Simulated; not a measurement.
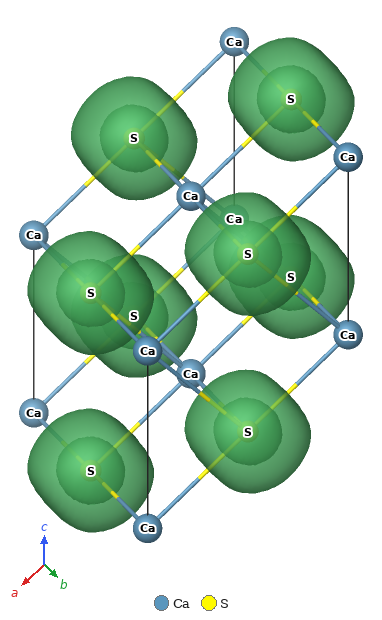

The picture shows: CaS. Isosurface of the ELF at 0.8 (green), seen at an oblique angle. Core shells and regions of very low density are left out. Sticks mark near contacts.

Space group C2/m; changed on purpose from its base cell (engineering shear strain xz -0.1050, normal strain along z -0.0825); computed pressure about 8 GPa in this cell.

Theory: DFT PBEsol, scalar-relativistic, plane waves, PAW.

Core electrons are frozen (PAW), and the valence fields are smoothed inside the atomic spheres.

**Identify the bonds, lone pairs and shells in this picture.**

The surface consists of two regions wrapped around S (the valence shell of each), counted in one cell of 4 atoms. Any copies at cell faces, edges or corners count once. Along the contacts the grid gives the following. Ca–S (2.59 Å): the ELF peaks at about 0.85 in the valence shell of S, 0.8 Å from its nucleus, and is about 0.30 at the midpoint (a closed-shell, largely ionic contact). Ca–S (2.82 Å): the ELF peaks at about 0.85 in the valence shell of S, 0.9 Å from its nucleus, and is about 0.25 at the midpoint; a largely ionic contact.

Cost: the PBEsol single point behind this (2 atoms in its input) took 8.5 s on one thread of Arm Neoverse N1, with a peak memory of 0.34 GiB. Command: `dft run input.yaml --threads 1 --pin off --max-ram 2048MiB --backend cpu --events-out ev --progress --plain --runs-dir out`. The host was shared with other jobs. The program was a development build.
